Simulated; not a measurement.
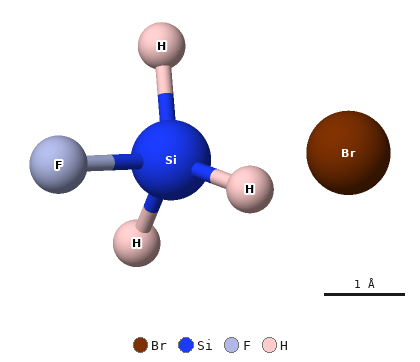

**Figure 1.** The starting structure (ball-and-stick view, seen at a tilt).

Run report: SiH₃BrF (charge −1), geometry relaxation

The run: geometry relaxation of SiH₃BrF, charge −1. Method and program: RKS PBE0-D4/def2-TZVPD.

**The input**
```yaml
crystal:
  periodic: [false, false, false]
  atoms:
    - {symbol: Br, position_ang: [-0.380831, -0.826050, -2.328114]}
    - {symbol: Si, position_ang: [0.039903, 0.086464, 0.243720]}
    - {symbol: F, position_ang: [0.305849, 0.663479, 1.869863]}
    - {symbol: H, position_ang: [-1.434248, 0.349631, 0.192977]}
    - {symbol: H, position_ang: [0.507922, -1.319190, 0.467425]}
    - {symbol: H, position_ang: [0.961504, 1.045666, -0.445870]}
basis:
  gaussian: {orbitals: def2-TZVPD}
total_charge: -1
hamiltonian: {xc: pbe0, dispersion: d4}
relax: {f_tol: 0.005, max_steps: 200}
```

Run on 4 threads of Intel Xeon, 31 GiB of memory available, shared host.

Command:
```bash
dft run in.yaml --threads 4 --pin off --events-out ev --progress --plain --max-ram 9574MiB
```

**The program's output**
```
Functional definition: PBE0
  name "PBE0"
  cite "Adamo & Barone, J. Chem. Phys. 110, 6158 (1999) doi:10.1063/1.478522"
  cite "Perdew, Burke & Ernzerhof, Phys. Rev. Lett. 77, 3865 (1996) doi:10.1103/PhysRevLett.77.3865"
  parent pbe
  parameter a = 0.25
  parameter kappa = 0.804
  parameter beta = 0.06672455060314922
  exchange = (1 - a)*pbe_x(kappa = kappa, mu = beta*pi^2/3) + a*exact_x
  correlation = pbe_c(beta = beta)
1118 factors; their error is unknown
mean field evaluation 1: about -80680.3842 eV, gradient 1.8e1 eV
mean field evaluation 2: about -80680.2691 eV, gradient 2.1e1 eV
mean field evaluation 4: about -80680.9556 eV, gradient 7.9e-1 eV
mean field evaluation 8: about -80681.2880 eV, gradient 6.2e-2 eV
mean field -80681.28796812 eV, -2964.9826450874 hartree, gradient 5.0e-5 eV, S^2 0.000000; 0 other end points of the search recorded, 0 dependent functions left out
the calculation of the forces begins
reference -80681.28801368 eV, -2964.9826467615 hartree; 31, 31 occupied and 136, 136 virtual orbitals, 1118 factors
relax step   1: F+E_penalty+E_count = -80681.38330274 eV  Δ(F+E_penalty+E_count) = +0.000e0 eV  max|allowed force component| = 1.142e0 eV/Å  Δτ_max = 0.0000 Å  (24 SCF iters, accepted)
these checks for a lower state are left out or cut short: starts, cluster_reference, orbital_swaps, neighbouring_geometries, increment
1118 factors; their error is unknown
mean field evaluation 16: about -80680.9915 eV, gradient 5.6e-3 eV
mean field -80681.32267699 eV, -2964.9839206148 hartree, gradient 1.6e-5 eV, S^2 0.000000; 0 other end points of the search recorded, 0 dependent functions left out
the calculation of the forces begins
reference -80681.32272252 eV, -2964.9839222880 hartree; 31, 31 occupied and 136, 136 virtual orbitals, 1118 factors
relax step   2: F+E_penalty+E_count = -80681.41873506 eV  Δ(F+E_penalty+E_count) = -3.543e-2 eV  max|allowed force component| = 7.476e-1 eV/Å  Δτ_max = 0.0308 Å  (31 SCF iters, accepted)
these checks for a lower state are left out or cut short: starts, cluster_reference, orbital_swaps, neighbouring_geometries, increment
1118 factors; their error is unknown
mean field -80681.34016108 eV, -2964.9845631430 hartree, gradient 2.0e-5 eV, S^2 0.000000; 0 other end points of the search recorded, 0 dependent functions left out
the calculation of the forces begins
reference -80681.34020668 eV, -2964.9845648189 hartree; 31, 31 occupied and 136, 136 virtual orbitals, 1118 factors
relax step   3: F+E_penalty+E_count = -80681.43565975 eV  Δ(F+E_penalty+E_count) = -1.692e-2 eV  max|allowed force component| = 2.665e-1 eV/Å  Δτ_max = 0.0272 Å  (29 SCF iters, accepted)
these checks for a lower state are left out or cut short: starts, cluster_reference, orbital_swaps, neighbouring_geometries, increment
1118 factors; their error is unknown
mean field evaluation 32: about -80681.3427 eV, gradient 5.7e-5 eV
mean field -80681.34268022 eV, -2964.9846557198 hartree, gradient 1.4e-5 eV, S^2 0.000000; 0 other end points of the search recorded, 0 dependent functions left out
the calculation of the forces begins
reference -80681.34272586 eV, -2964.9846573970 hartree; 31, 31 occupied and 136, 136 virtual orbitals, 1118 factors
relax step   4: F+E_penalty+E_count = -80681.43868198 eV  Δ(F+E_penalty+E_count) = -3.022e-3 eV  max|allowed force component| = 4.093e-2 eV/Å  Δτ_max = 0.0245 Å  (29 SCF iters, accepted)
these checks for a lower state are left out or cut short: starts, cluster_reference, orbital_swaps, neighbouring_geometries, increment
1118 factors; their error is unknown
mean field -80681.34288561 eV, -2964.9846632678 hartree, gradient 1.4e-5 eV, S^2 0.000000; 0 other end points of the search recorded, 0 dependent functions left out
the calculation of the forces begins
reference -80681.34293124 eV, -2964.9846649447 hartree; 31, 31 occupied and 136, 136 virtual orbitals, 1118 factors
relax step   5: F+E_penalty+E_count = -80681.43890889 eV  Δ(F+E_penalty+E_count) = -2.269e-4 eV  max|allowed force component| = 4.490e-3 eV/Å  Δτ_max = 0.0045 Å  (31 SCF iters, accepted)
1118 factors; their error is unknown
mean field evaluation 64: about -80681.3429 eV, gradient 7.5e-5 eV
```

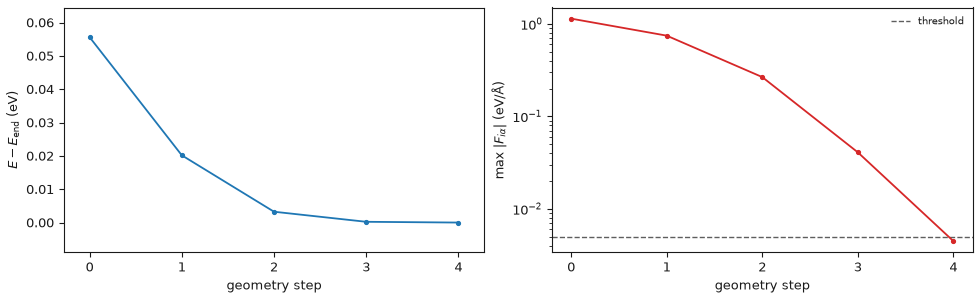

**Figure 2.** Progress of the relaxation, step by step (the first geometry is step 0 here and step 1 in the log).

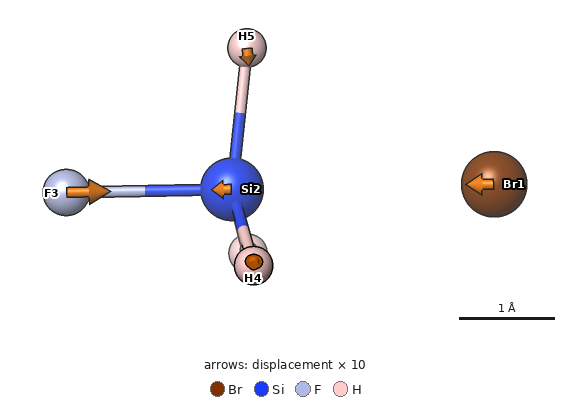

**Figure 3.** The starting structure with the displacements as orange arrows, magnified 10 times (ball-and-stick view, seen at a tilt). The two geometries are laid on each other by the best rigid fit. The atom that moves furthest after the best rigid fit is F3 (0.048 Å). By element the largest moves are F 0.048 Å, Br 0.031 Å, Si 0.022 Å, H 0.020 Å. Distances before and after: Si2–F3 1.746 → 1.675 Å, Si2–H4 1.498 → 1.482 Å. After 4 geometry steps the energy has fallen by 0.056 eV. Largest force component: 1.1 eV/Å at the start, 0.0045 eV/Å at the end. (Atoms are counted from 1 in the order of the input.)

```
mean field -80681.34288561 eV, -2964.9846632678 hartree, gradient 1.4e-5 eV, S^2 0.000000; 1 other end points of the search recorded, 0 dependent functions left out
the calculation of the forces begins
reference -80681.34293124 eV, -2964.9846649447 hartree; 31, 31 occupied and 136, 136 virtual orbitals, 1118 factors
Total energy: -80681.43895452 eV, -2964.9881937351 hartree
Atom 0 at    -0.375757    -0.816037    -2.299248 Å, force    -0.000538     0.000261    -0.000171 eV/Å
Atom 1 at     0.043182     0.093980     0.264639 Å, force     0.001353    -0.002916    -0.004490 eV/Å
Atom 2 at     0.298866     0.647338     1.825012 Å, force    -0.001031     0.000580    -0.000159 eV/Å
Atom 3 at    -1.415398     0.344896     0.189815 Å, force     0.003339    -0.000038     0.001418 eV/Å
Atom 4 at     0.500829    -1.301837     0.460438 Å, force    -0.001055     0.003835     0.000604 eV/Å
Atom 5 at     0.948377     1.031659    -0.440656 Å, force    -0.002068    -0.001721     0.002799 eV/Å
Dipole moment:     0.015081     0.033111     0.093057 e Å
```

**Trajectory as extended XYZ (Å, eV, eV/Å), 5 frames, from step=1 to step=5**
```
6
Properties=species:S:1:pos:R:3:forces:R:3 step=1 energy=-80681.38330
Br   -0.3808   -0.8260   -2.3281    0.0242   0.0523   0.1475
Si    0.0399    0.0865    0.2437    0.1459   0.3173   0.8937
F     0.3058    0.6635    1.8699   -0.1867  -0.4053  -1.1421
H    -1.4342    0.3496    0.1930    0.3255  -0.0599   0.0067
H     0.5079   -1.3192    0.4674   -0.1042   0.3095  -0.0540
H     0.9615    1.0457   -0.4459   -0.2046  -0.2139   0.1481
6
Properties=species:S:1:pos:R:3:forces:R:3 step=2 energy=-80681.41873
Br   -0.3761   -0.8159   -2.2994    0.0069   0.0151   0.0426
Si    0.0392    0.0850    0.2394    0.1173   0.2536   0.7153
F     0.3017    0.6543    1.8441   -0.1224  -0.2652  -0.7476
H    -1.4211    0.3469    0.1923    0.0620  -0.0152  -0.0087
H     0.5035   -1.3068    0.4643   -0.0221   0.0569  -0.0205
H     0.9530    1.0366   -0.4407   -0.0417  -0.0453   0.0189
6
Properties=species:S:1:pos:R:3:forces:R:3 step=3 energy=-80681.43566
Br   -0.3788   -0.8240   -2.3209    0.0112   0.0286   0.0779
Si    0.0430    0.0941    0.2648    0.0387   0.0724   0.2114
F     0.3008    0.6518    1.8373   -0.0437  -0.0945  -0.2665
H    -1.4181    0.3469    0.1939    0.0629  -0.0175  -0.0154
H     0.5023   -1.3036    0.4637   -0.0242   0.0588  -0.0234
H     0.9509    1.0348   -0.4388   -0.0449  -0.0477   0.0161
6
Properties=species:S:1:pos:R:3:forces:R:3 step=4 energy=-80681.43868
Br   -0.3768   -0.8149   -2.2983   -0.0005  -0.0059  -0.0135
Si    0.0445    0.0951    0.2688   -0.0150  -0.0092  -0.0409
F     0.2985    0.6490    1.8282    0.0013  -0.0030  -0.0049
H    -1.4141    0.3431    0.1862    0.0049   0.0063   0.0210
H     0.5005   -1.3019    0.4579    0.0046   0.0065   0.0186
H     0.9475    1.0296   -0.4429    0.0047   0.0054   0.0198
6
Properties=species:S:1:pos:R:3:forces:R:3 step=5 energy=-80681.43891
Br   -0.3758   -0.8160   -2.2992   -0.0005   0.0003  -0.0002
Si    0.0432    0.0940    0.2646    0.0014  -0.0029  -0.0045
F     0.2989    0.6473    1.8250   -0.0010   0.0006  -0.0002
H    -1.4154    0.3449    0.1898    0.0033   0.0000   0.0014
H     0.5008   -1.3018    0.4604   -0.0011   0.0038   0.0006
H     0.9484    1.0317   -0.4407   -0.0021  -0.0017   0.0028
```

**Results in brief**

```json
{"quantity": "outcome", "value": "converged"}
{"quantity": "total energy", "value": "−80681.4390 eV"}
{"quantity": "mean-field energy", "value": "−80681.3429 eV"}
{"quantity": "dispersion energy", "value": "−0.0960 eV"}
{"quantity": "SCF solution under orbital rotations", "value": "stable"}
{"quantity": "largest force (length of the vector) at the end", "value": "0.006 eV/Å"}
{"quantity": "wall time", "value": "8.5 s (CPU time 30 s)"}
{"quantity": "peak memory", "value": "0.42 GiB"}
```
